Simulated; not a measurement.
# The vacancy V_Br (site 2) in BaBr2 (Pnma) at charge 0, part 2 of 2

Aim: the structure, spin and electronic states of V_Br (site 2) in BaBr2 (Pnma) with charge 0. The model is a cell of 72 host atoms with 1 Br taken out.

Plane-wave PAW DFT, PBEsol; relaxation and single points of a defect supercell.

So far: The starting structure; Geometry, PBEsol.

### Step 3. Single point on the relaxed structure

Level of this step: plane-wave PAW DFT, PBEsol; single point of a neutral defect supercell on the structure relaxed with PBEsol; PAW set soft_1.

The relaxed structure is kept and the sampling changed to a 2×2×2 shifted mesh. This run also reports how far each state near the gap is spread, and the spin density at the nuclei.

The sampling is now a 2×2×2 shifted mesh.

File q0_M1.point/input.yaml:

```yaml
crystal:
  checkpoint: "../q0_M1.relax.run"
  host: checkpoint
basis:
  ecutwfc: 420
  xc_grid: 2
hamiltonian:
  xc: pbesol
  pseudopotentials: { kind: paw, paw: { folder: soft_1 }, xc_functional: pbe }
kpoints:
  mp_grid: { grid: [2, 2, 2], shift: [0.5, 0.5, 0.5] }
magnetization:
  spin_polarized: true
  initial_magnetization: 1
  spin_locking: { lock_magnetization: hard }
scf:
  occupations: { method: fermi_dirac, width: 0.01 }
  max_iter: 100
output:
  forces: true
  eigenvalues: true
  charged_corrections:
    epsilon: [3.83, 3.85, 3.88]
    static_epsilon: [11.3, 10.17, 11.19]
    defect_position: [0.513939, 0.416667, 0.169178]
  eigenstates: { localisation: true }
  populations: true
  efg: {}
checkpoint:
  read: "../q0_M1.relax.run"
  write: "../q0_M1.point.run"
  compress: false
  write_wavefunctions: false
  write_every: 100000
```

Run with:

```console
$ dft run input.yaml --threads 8 --pin off --max-ram 15073MiB --backend cpu --events-out ev --progress --plain --runs-dir out
```

Numbers of over 12 decimals in the logs are rounded to 6 here.

What it wrote:

```text
[...]
crystal.checkpoint: the structure is that of <dir>, a `relax` run, at its step 4: its result, under pbesol at a charge of 0 e; 71 atoms read, 0 with a starting moment; crystal.structure_sha256 for this input is
Ba: output.efg is read without spin–orbit coupling, which moves field gradients at and beside such atoms by some per cent and up to a factor of two; PAW files take it under magnetization.noncollinear and magnetization.spin_orbit
[...]
Crystal: 71 atoms, lattice volume = 2357.899 Å³
Basis set: ecut = 420 eV, 46151 PW (Γ), exchange–correlation on 240×200×144 points (8 copies of the dense FFT grid, shifted against one another)
Bands: 356, of which v1, the nominal top of the filled ones, is band 285 counted from 1 (284 counted from 0)
Symmetry: 1 space group operations
[...]
k-points: 4 of 8 (time reversal used)
[...]
Stability of the state it starts from, as read at its close in the collinear treatment: not read negative (Ritz values of 1 − χ₀K, real part plus size of imaginary part, from 1.0 to 1.9, by its mixing steps under no symmetry); [...]
Starting moments: Σ|m| = 1 μB on 71 of 71 sites; this step starts from the density that it was given
[...]
iter 1 solved again at ethr=4.75e-7 eV; its pass at ethr=3.10e-3 eV (dr2=2.70e-3 eV) is discarded
[...]
SCF iter   4: F=-269479.155335 eV  HF=-269479.155335 eV  |F-HF|=3.20e-9  |Δ(HF+E_count)|=   8.50e-9  Δρ=5.77e-7 (↑5.42e-7 ↓5.77e-7)  dr2=2.33e-8  dr2_m=4.35e-10  M=1.000 μB ∫|m|=1.024 μB  ethr=1.76e-11  ⟨swp⟩=8.5  Hψ=11330  notcnv=0
SCF 1 converged in 4 iterations: F = -269479.155335 eV  dr2 = 2.33e-8
[...]
SCF converged after 4 iterations
Magnetization: 1.0000 μB (285.0000 up, 284.0000 down)
Absolute magnetization: 1.0264 μB (∫|ρ↑−ρ↓|, with the PAW one-centre terms)
[...]
Per-site moments (μB) at R_I (Å): [(0.000153464, 1.312493), (0.030442, 1.309267), (0.00175734, 1.314038), [... 68 left out ...]
Free energy (F): -269479.155335 eV
[...]
Internal energy: -269479.155335 eV  (E = F + TS)
E sigma→0 (E₀):  -269479.155335 eV
Fermi energy:    8.249463 (↑ 8.303568, ↓ 6.428380) eV
[...]
--- Forces (eV/Å), atoms counted from 1 ---
  atom   1  Ba     0.00288088     0.00293619    -0.00137440
  atom   2  Ba    -0.00026472     0.00341204    -0.00207859
  [... 8 atoms left out ...]
  atom  11  Br     0.00218642     0.00073819     0.00068830
  [... 2 atoms left out ...]
  atom  14  Ba    -0.00214951    -0.00358526     0.00066673
  [... 7 atoms left out ...]
  atom  22  Br     0.00241935    -0.00196256     0.00179412
  atom  23  Br     0.00165220     0.00061216    -0.00046389
  [... 16 atoms left out ...]
  atom  40  Ba    -0.00010558     0.00237379     0.00055573
  [... 4 atoms left out ...]
  atom  45  Br     0.00021630    -0.00049095    -0.00063939
  [... 3 atoms left out ...]
  atom  49  Ba    -0.00352946    -0.00229649    -0.00044201
  [... 2 atoms left out ...]
  atom  52  Ba    -0.00151904    -0.00404475    -0.00001911
  [... 3 atoms left out ...]
  atom  56  Br     0.00295152     0.00332281     0.00108325
  [... 15 atoms left out ...]
  max |Σ_I F_I| component: 3.08e-5 eV/Å
--- PAW observables at the nuclei: V_zz in 10²¹ V/m², potentials from the cell's mean, atoms counted from 1 ---
  [... 2 lines on atoms farther from the defect left out ...]
  atom   2  Ba V_zz =    -5.326489   η = 0.5588   by run symmetry: allowed
            electrostatic potential = -9621.866464 V   contact ρ = 2226491.979826 e/Å³   contact ρ_s (e/Å³): all electrons +1.288888, valence +1.280358
  [... 16 lines on atoms farther from the defect left out ...]
  atom  11  Br V_zz =    +5.256322   η = 0.0309   by run symmetry: allowed
[...]
atom  14  Ba V_zz =    -5.332565   η = 0.5701   by run symmetry: allowed
[...]
atom  22  Br V_zz =    +5.271786   η = 0.1088   by run symmetry: allowed
[...]
atom  23  Br V_zz =    +5.265568   η = 0.0347   by run symmetry: allowed
[...]
atom  40  Ba V_zz =    -4.489987   η = 0.6368   by run symmetry: allowed
[...]
atom  45  Br V_zz =    +4.331911   η = 0.5475   by run symmetry: allowed
[...]
atom  49  Ba V_zz =    +6.175461   η = 0.7364   by run symmetry: allowed
[...]
atom  52  Ba V_zz =    -4.482390   η = 0.6413   by run symmetry: allowed
[...]
atom  56  Br V_zz =    +4.326837   η = 0.5534   by run symmetry: allowed
[...]
--- Band table (eV; the first three rows and the last of 8) ---
[...]
[... further k-points left out ...]
--- Löwdin populations: 71 sites ---
  site symbol       q [e]    m [muB]
     0     Ba      8.3852     0.0002
     1     Ba      8.4342     0.0837
  [... 8 atoms left out ...]
    10     Br      7.6778     0.0031
  [... 2 atoms left out ...]
    13     Ba      8.4344     0.0839
  [... 7 atoms left out ...]
    21     Br      7.6787     0.0052
    22     Br      7.6778     0.0031
  [... 16 atoms left out ...]
    39     Ba      8.4017     0.0363
  [... 4 atoms left out ...]
    44     Br      7.6773     0.0045
  [... 3 atoms left out ...]
    48     Ba      8.4424     0.0930
  [... 2 atoms left out ...]
    51     Ba      8.4016     0.0363
  [... 3 atoms left out ...]
    55     Br      7.6773     0.0045
  [... 15 atoms left out ...]
  spilling = 0.011611 (of n_electrons = 569.000000)
```

Run time: 5.6 min. Hardware: 8 threads of Arm Neoverse V1, shared host; peak memory 9.7 GiB.

Under PBEsol at a 2×2×2 shifted mesh the largest force component on this structure is 0.01 eV/Å.

States next to the filling edge at the first k-point, on the run's own zero (eigenstates.tsv). The participation number counts the atoms that a state is spread over, of 71; bands count from 0.

| spin | band | energy (eV) | occupation | participation | largest share on | share |
| --- | --- | --- | --- | --- | --- | --- |
| down | 278 | 4.162 | 1.00 | 38.4 | Br34 | 0.05 |
| down | 279 | 4.178 | 1.00 | 40.6 | Br36 | 0.05 |
| down | 280 | 4.183 | 1.00 | 38.9 | Br20 | 0.06 |
| down | 281 | 4.207 | 1.00 | 43.9 | Br30 | 0.04 |
| down | 282 | 4.236 | 1.00 | 43.6 | Br12 | 0.04 |
| down | 283 | 4.265 | 1.00 | 37.7 | Br10 | 0.04 |
| down | 284 | 8.588 | 0.00 | 18.5 | Ba49 | 0.12 |
| down | 285 | 8.742 | 0.00 | 54.7 | Ba2 | 0.04 |
| down | 286 | 8.976 | 0.00 | 57.4 | Ba63 | 0.03 |
| down | 287 | 9.090 | 0.00 | 57.8 | Ba1 | 0.03 |
| down | 288 | 9.112 | 0.00 | 56.1 | Ba50 | 0.03 |
| up | 279 | 4.177 | 1.00 | 40.3 | Br36 | 0.05 |
| up | 280 | 4.182 | 1.00 | 38.2 | Br20 | 0.06 |
| up | 281 | 4.206 | 1.00 | 43.9 | Br30 | 0.04 |
| up | 282 | 4.234 | 1.00 | 43.5 | Br12 | 0.04 |
| up | 283 | 4.264 | 1.00 | 37.5 | Br10 | 0.04 |
| up | 284 | 7.909 | 1.00 | 10.8 | Ba49 | 0.16 |
| up | 285 | 8.698 | 0.00 | 60.2 | Ba28 | 0.03 |
| up | 286 | 8.953 | 0.00 | 56.4 | Ba52 | 0.03 |
| up | 287 | 9.057 | 0.00 | 44.1 | Ba52 | 0.07 |
| up | 288 | 9.078 | 0.00 | 55.4 | Ba14 | 0.03 |
| up | 289 | 9.104 | 0.00 | 51.3 | Ba60 | 0.04 |

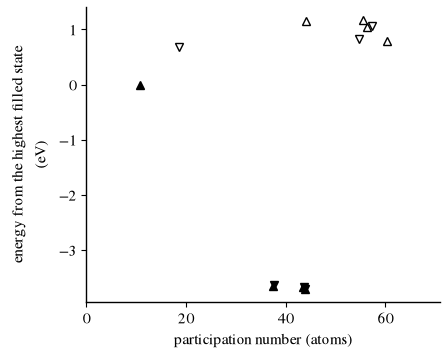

States next to the filling edge at the first k-point: energy against spread. Filled marks are occupied, open marks empty; triangles up and down are the spins.

Under PBEsol at the first k-point of a 2×2×2 shifted mesh, the highest filled state is spin up, spread over 11 of 71 atoms, and the lowest empty one, 0.68 eV above it, is spin down, spread over 18 of 71 atoms.

Löwdin populations of the atoms near the centre, and their excess over far atoms of the same element, which can also hold differences between inequivalent host sites (the log counts sites from 0):

| atom | distance from the centre (Å) | electrons | excess |
| --- | --- | --- | --- |
| Ba49 | 3.34 | 8.442 | 0.056 |
| Ba2 | 3.39 | 8.434 | 0.048 |
| Ba14 | 3.39 | 8.434 | 0.048 |
| Br45 | 3.69 | 7.677 | -0.002 |
| Br56 | 3.70 | 7.677 | -0.002 |
| Br11 | 3.74 | 7.678 | -0.001 |
| Br23 | 3.75 | 7.678 | -0.001 |
| Ba40 | 3.77 | 8.402 | 0.016 |

The atoms' spheres hold 0.19 of the 1 μB, none over 0.04 μB.

Contact couplings A = (2/3) μ0 ge μB gN μN ρs / (2S h), for each element's most abundant magnetic isotope:

| atom | isotope | distance from the centre (Å) | contact spin density (e/Å³) | A (MHz) |
| --- | --- | --- | --- | --- |
| Ba14 | 137Ba | 3.39 | 1.29 | 95.7 |
| Ba2 | 137Ba | 3.39 | 1.29 | 95.5 |
| Ba49 | 137Ba | 3.34 | 1.11 | 82.5 |
| Br22 | 79Br | 3.91 | 0.237 | 39.4 |
| Br56 | 79Br | 3.70 | 0.201 | 33.5 |
| Br45 | 79Br | 3.69 | 0.201 | 33.4 |
| Br11 | 79Br | 3.74 | 0.178 | 29.7 |
| Br23 | 79Br | 3.75 | 0.178 | 29.7 |
| Ba40 | 137Ba | 3.77 | 0.249 | 18.5 |
| Ba52 | 137Ba | 3.77 | 0.249 | 18.4 |

From the caveats of place-levels on the PBEsol run of this state at a 2×2×2 shifted mesh, each cut to its opening words:

- charge 0 (1 μB): flagged: stability check not made

### Step 4. What came out

```json
{
  "charge": "0",
  "total moment": "1.00 μB, locked in the input",
  "energy gained in the first finished relaxation of this state as set up": "0.28 eV, from the randomly displaced start",
  "largest displacement from the ideal sites": "0.07 Å",
  "atoms nearest to the centre": "Ba 3.34, Ba 3.39, Ba 3.39, Br 3.69, Br 3.70, Br 3.74, Br 3.75, Ba 3.77, Ba 3.77 Å",
  "highest filled state at the first k-point": "spin up, spread over 11 of 71 atoms",
  "lowest empty state at the first k-point": "0.68 eV above it, spin down, spread over 18 of 71 atoms",
  "largest contact hyperfine coupling": "96 MHz (137Ba, Ba14)"
}
```

What this shows: At charge 0 the cell relaxes by 0.28 eV from its start (a figure that depends in part on that start) in its first finished relaxation; after the last one (PBEsol) atoms stand up to 0.07 Å from the ideal sites; at the first k-point the highest filled state is spread over 11 of 71 atoms and the lowest empty one lies 0.68 eV above it. place-levels (PBEsol) holds charge 0 at 1 μB, and puts (+1/0) at 3.74 eV and (0/−1) at 4.25 eV (with band filling) above the valence top, with a gap of 4.12 eV. The energy fell by 0.279 eV from the randomly displaced start; against the sites as typed, Br56 ends farthest off, by 0.07 Å, once the mean shift is taken out. What this leaves open: PBEsol makes the gap too small and tends to spread out bound carriers; spin–orbit coupling, which can matter with heavy atoms, is left out.

[Logs are printed without paths, hosts, clocks, repeated set-up lines and the standing remarks that a program may print on its own settings, such as how far it seeks lower states.]

[Hosts, paths, dates, database ids (printed as entryN), source tags and the programs' standing remarks are cut or masked in the printed files.]

[A defect's name tells the site on which it was built; relaxed atoms can leave that site.]

[For some hosts the program warned that the k-mesh of the response run may be too coarse for force constants and the static dielectric constant; such warnings are not shown here.]
